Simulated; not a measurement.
# Bands by layer and vacuum level of bilayer CuF2, part 4 of 4

Aim: the bands that angle-resolved photoemission would see on bilayer CuF2, and the vacuum level.

DFT, PBEsol+U, plane-wave PAW, default files, scalar-relativistic.

So far, gap on the k-mesh (eV): step 3 (relaxing the atoms) 0.753; step 4 (bands by layer) 0.753.

**5. Other settings: crystal.symmetry = {"detect": false} and accuracy = "high"**

This step: DFT, PBEsol+U, plane-wave PAW, default files, scalar-relativistic; changed: crystal.symmetry = {"detect": false}, accuracy = "high".

Some settings are changed to see whether the read-outs move.

File input.yaml:

```yaml
crystal:
  lattice:
    - [3.747011, 0.0, 0.0]
    - [0.0, 3.747011, 0.0]
    - [0.0, 0.0, 18.607305]
  atoms:
    - { symbol: Cu, position: [0.0, 0.0, 0.591799737], spin: 0.6 }
    - { symbol: F, position: [0.0, 0.5, 0.5921986972] }
    - { symbol: F, position: [0.5, 0.0, 0.5921986972] }
    - { symbol: Cu, position: [0.0, 0.0, 0.4081998417], spin: -0.6 }
    - { symbol: F, position: [0.0, 0.5, 0.4078015134] }
    - { symbol: F, position: [0.5, 0.0, 0.4078015134] }
  symmetry: { detect: false }
magnetization:
  spin_polarized: true
kpoints:
  mp_grid: { grid: [10, 10, 1] }
scf:
  occupations: { method: fermi_dirac, width: 0.05 }
  n_extra_bands: 8
hamiltonian:
  xc: pbesol
  pseudopotentials: { kind: paw }
  hubbard: [{ species: Cu, l: d, u_eff: 6 }]
output:
  forces: true
  write_potential: true
  volumetric_format: []
  dos:
    projected: true
    de: 0.05
    e_range: [-30, 12]
    method: { smearing: { sigma: 0.15, scheme: gaussian } }
accuracy: high
```

The run is started by

```sh
dft run input.yaml --threads 4 --pin off --max-ram 8192MiB --backend cpu --events-out ev --progress --plain --runs-dir out
```

Numbers of over 12 decimals in the logs are rounded to 6 here.

What it wrote:

```text
[...]
Crystal: 6 atoms, lattice volume = 261.248 Å³
Basis set: ecut = 420 eV, 5087 PW (Γ), exchange–correlation on 60×60×288 points (8 copies of the dense FFT grid, shifted against one another)
Bands: 41, of which v1, the nominal top of the filled ones, is band 33 counted from 1 (32 counted from 0)
Symmetry: 1 space group operations
k-points: 52 of 100 (time reversal used)
[...]
Starting moments: Σ|m| = 1.2 μB on 2 of 6 sites
[...]
SCF iter   1: F=—  HF=-16377.491889 eV  |F-HF|=—  |Δ(HF+E_count)|=         —  Δρ=4.87e-2 (↑4.87e-2 ↓4.87e-2)  dr2=1.99e1  dr2_m=1.55e-1  M=-0.000 μB ∫|m|=0.994 μB  β_m=0.30  ethr=3.10e-3  ⟨swp⟩=6.2  Hψ=17118  notcnv=0  defer=20
[...]
SCF iter  19: F=-16374.021330 eV  HF=-16374.021330 eV  |F-HF|=2.07e-8  |Δ(HF+E_count)|=   4.07e-8  Δρ=2.30e-6 (↑2.30e-6 ↓1.95e-6)  dr2=1.75e-8  dr2_m=4.38e-9  M=-0.000 μB ∫|m|=2.078 μB  ethr=1.52e-10  ⟨swp⟩=7.0  Hψ=27042  notcnv=0
SCF 1 converged in 19 iterations: F = -16374.021330 eV  dr2 = 1.75e-8
[...]
SCF converged after 19 iterations
Magnetization: -0.0000 μB (33.0000 up, 33.0000 down)
Absolute magnetization: 2.0459 μB (∫|ρ↑−ρ↓|, with the PAW one-centre terms)
[...]
Per-site moments (μB) at R_I (Å): [(0.791662, 0.772827), (0.087130, 0.772827), (0.087130, 0.772827), (-0.791672, 0.772827), (-0.087126, 0.772827), (-0.087126, 0.772827)]
Free energy (F): -16374.021330 eV
[...]
Internal energy: -16374.021318 eV  (E = F + TS)
E sigma→0 (E₀):  -16374.021324 eV
Entropy (-TS):   -0.000012 eV (-0.002 meV/atom)
Fermi energy:    -3.305193 eV
[...]
--- Forces (eV/Å), atoms counted from 1 ---
  atom   1  Cu    -0.00000006    -0.00000005     0.00840269
  atom   2  F      0.00000003    -0.00000002     0.02299914
  atom   3  F     -0.00000001     0.00000003     0.02299916
  atom   4  Cu    -0.00000005    -0.00000005    -0.00838673
  atom   5  F      0.00000003    -0.00000000    -0.02300801
  atom   6  F     -0.00000000     0.00000004    -0.02300804
  max |Σ_I F_I| component: 1.79e-6 eV/Å
--- Band table (eV; the first three rows and the last of 104) ---
  k-point 0 ↑: bands = [... 29 lower, -5.3958, -5.3958, -5.2623, -5.2623, -2.9257, 0.0832, 1.3499, 2.6087, ... 4 higher]
  k-point 1 ↑: bands = [... 29 lower, -5.4401, -5.3714, -5.3605, -5.2350, -2.7899, 0.2772, 1.5090, 2.6790, ... 4 higher]
  k-point 2 ↑: bands = [... 29 lower, -5.5326, -5.3573, -5.3069, -5.1627, -2.5168, 0.8148, 1.9526, 2.8742, ... 4 higher]
  k-point 51 ↓: bands = [... 29 lower, -5.0069, -4.6616, -4.5564, -3.6792, -0.2332, 2.9598, 4.9249, 5.2465, ... 4 higher]
Occupation matrices written to <dir>
```

Wall time 42 s (4 threads of Arm Neoverse V2, shared host); peak memory 1.2 GiB; 2.7 min of CPU time.

This step gave:

| Quantity | Value |
| --- | --- |
| absolute magnetization | 2.046 μB |
| symmetry operations | 1 |
| gap on the k-mesh | 0.7532 eV |
| ionisation potential, upper face | 6.789 eV |
| ionisation potential, lower face | 6.789 eV |

The DOS has structure finer than the step of the table below, so its rows give means over 2 eV, whole bins alone (the curve runs from -23.7 to 8.80 eV). Peaks (eV: height): total -21.3: 12.9, -5.2: 12.2, -4.1: 7.49, -1.6: 15.0; F 2p -4.2: 4.68, -1.6: 13.5; Cu 3d -5.2: 10.5, -4.0: 2.75, -3.4: 2.72; Cu 4s 5.3: 0.881, 5.7: 0.848, 6.3: 1.13, 7.6: 0.681; Cu 4p* 6.6: 2.09, 7.3: 2.33, 8.0: 1.82.

* holds the states left over by the projection beside any projected weight of its own. DOS against E, zero at the valence-band maximum; means over each step; values in states/eV/cell:

```csv
E (eV),total,F 2p,Cu 3d,Cu 4s,Cu 4p*,F 2s
-22,3.42,0.00373,0.0751,0.149,0.00118,3.18
-20,0.582,7.9e-4,0.0144,0.00101,2.0e-4,0.565
-18,0,0,0,0,0,0
-16,0,0,0,0,0,0
-14,0,0,0,0,0,0
-12,0,0,0,0,0,0
-10,0,0,0,0,0,0
-8,0.909,0.282,0.592,0.0190,0.00420,0.0120
-6,6.55,1.48,4.95,0.0580,0.0267,0.0333
-4,4.86,1.97,2.68,0.149,0.0447,0.0115
-2,8.33,7.40,0.794,0.0407,0.0740,0.0208
0,0.415,0.298,0.109,7.0e-4,0.00311,0.00396
2,0.839,0.148,0.634,0.0185,0.0114,0.0266
4,0.332,0.0482,0.0673,0.172,0.0146,0.0294
6,1.68,0.123,0.0158,0.709,0.767,0.0652
```

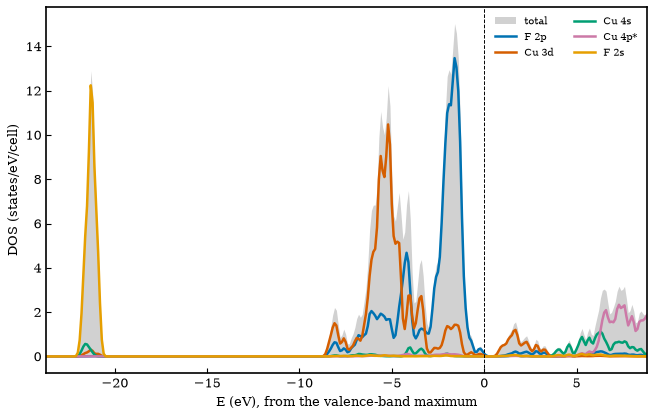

DOS against E.

Simulated valence spectra by photon energy, shown to 13 eV, since a deeper line would dwarf them at some energies; the 100 % can be that line's tail at the edge; this run's widths, added to any smearing of the DOS itself: Gaussian 0.15 eV, Lorentzian 0.2 eV plus 0.03 an eV of depth. Table of intensity by binding energy, zero at the valence-band maximum; values in % of the maximum within 13 eV:

```csv
binding energy (eV),21.2 eV,150 eV,1486.7 eV,5950 eV
-1,0.993,0.992,0.716,1.13
0,3.72,3.38,2.14,2.76
1,31.3,22.6,10.7,12.9
2,85.1,63.8,32.5,44.2
3,18.6,19.7,14.3,22.2
4,29.5,43.1,36.7,54.4
5,29.8,86.7,86.3,86.4
6,26.0,63.4,61.8,68.6
7,8.41,15.7,15.0,22.5
8,6.28,14.2,14.0,17.9
9,1.12,2.49,2.55,3.86
10,0.474,1.02,1.16,2.40
11,0.298,0.648,0.847,2.25
12,-,0.484,0.748,2.41
```

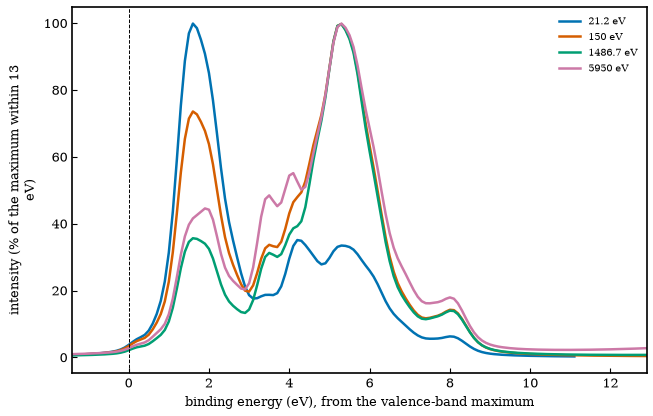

Intensity against binding energy.

Maxima picked by a test of local sharpness, so broad peaks and shoulders can be missing; peaks within 0.45 eV of a curve's cut are left out. Valence peaks, by row:

```csv
photon energy (eV),binding energy (eV),height (% of the maximum within 13 eV),main shell,its share (%)
21.2,8.026,6.304,F 2p,61.89
21.2,5.326,33.49,Cu 3d,54.5
21.2,4.226,35.27,F 2p,82.25
21.2,1.626,100,F 2p,96.87
150,21.28,32.39,F 2s,95.5
150,8.026,14.32,Cu 3d,82.55
150,5.276,100,Cu 3d,90.67
150,3.526,33.71,Cu 3d,75.33
150,1.626,73.68,F 2p,79.14
1487,21.28,146.6,F 2s,98.32
1487,8.026,14.05,Cu 3d,88.83
1487,5.276,100,Cu 3d,95.76
1487,3.526,31.28,Cu 3d,85.71
1487,1.626,35.73,F 2p,52.41
5950,21.28,762.1,F 2s,98.04
5950,8.026,17.97,Cu 3d,64.3
5950,5.276,100,Cu 3d,88.63
5950,4.076,55.47,Cu 3d,52.34
5950,3.476,48.66,Cu 3d,50.83
5950,1.926,44.73,F 2p,40.87
```

Spectra as before, but with a recipe of its own (widths, and in some runs the light), which changes peak heights and what is resolved: Gaussian 0.15 eV, Lorentzian 0.2 eV plus 0.03 times the binding energy, linear light, analyser at 30°, emission 45° from the normal, Fermi edge at 300 K; some photon energies differ too.

Side by side:

```csv
quantity,this run,base run,difference
"ionisation potential, upper face (eV)",6.7893,6.7895,-2.0e-4
gap on the k-mesh (eV),0.75324,0.75339,-1.4e-4
```

The ionisation potential, upper vacuum level less the lowest empty level (Kohn–Sham affinity) and gap on the k-mesh move by 0.00 eV at most against the base run, and the converged energy is the same to the last digits.

**6. Outcome**

```
ionisation potential                                                          : 6.79 eV
electron affinity (Kohn–Sham)                                                 : 6.04 eV
Cu 3d centre of the filled part above −10 eV, from the plotted curve, layer 1 : -5.01 eV
```

The valence top of bilayer CuF2 lies 6.79 eV below the vacuum and the lowest empty level 6.04 eV. At 21.2 eV the valence spectrum has its highest listed peaks within 10.8 eV at 1.6 eV (F 2p), 4.2 eV (F 2p) and 5.3 eV (Cu 3d). At 1486.7 eV the valence spectrum has its highest listed peaks within 13 eV at 1.6 eV (F 2p), 3.5 eV (Cu 3d), 4.1 eV (Cu 3d) and 5.3 eV (Cu 3d), and the deeper F 2s line at 21.3 eV is higher still. The shell named is the one with most of the intensity, cross sections included, not always the one with most states there. In the main run, from 1486.7 eV towards hard X-rays the F 2s share grows by 38 points, as its cross section falls more slowly with photon energy than those of the shells it gains on. The state is magnetic, reached from one typed start; no other magnetic start was tried. The structure comes from a computed Materials Project entry, not from a measurement. The in-plane lattice is the parent's, not this functional's own, and band edges are sensitive to such strain. The affinity uses the Kohn–Sham gap, which is too small, so the true affinity is lower and the true ionisation potential usually higher.

[Logs are printed without paths, hosts, clocks, repeated set-up lines and the standing remarks that a program may print on its own settings, such as how far it seeks lower states.]

[Hosts, paths, dates, database ids (printed as entryN), source tags and the programs' standing remarks are cut or masked in the printed files.]

[Maps of the electrostatic potential energy from the program leave out the sawtooth potential of an applied field or a dipole correction, so their vacuum need not be flat; work functions include it.]
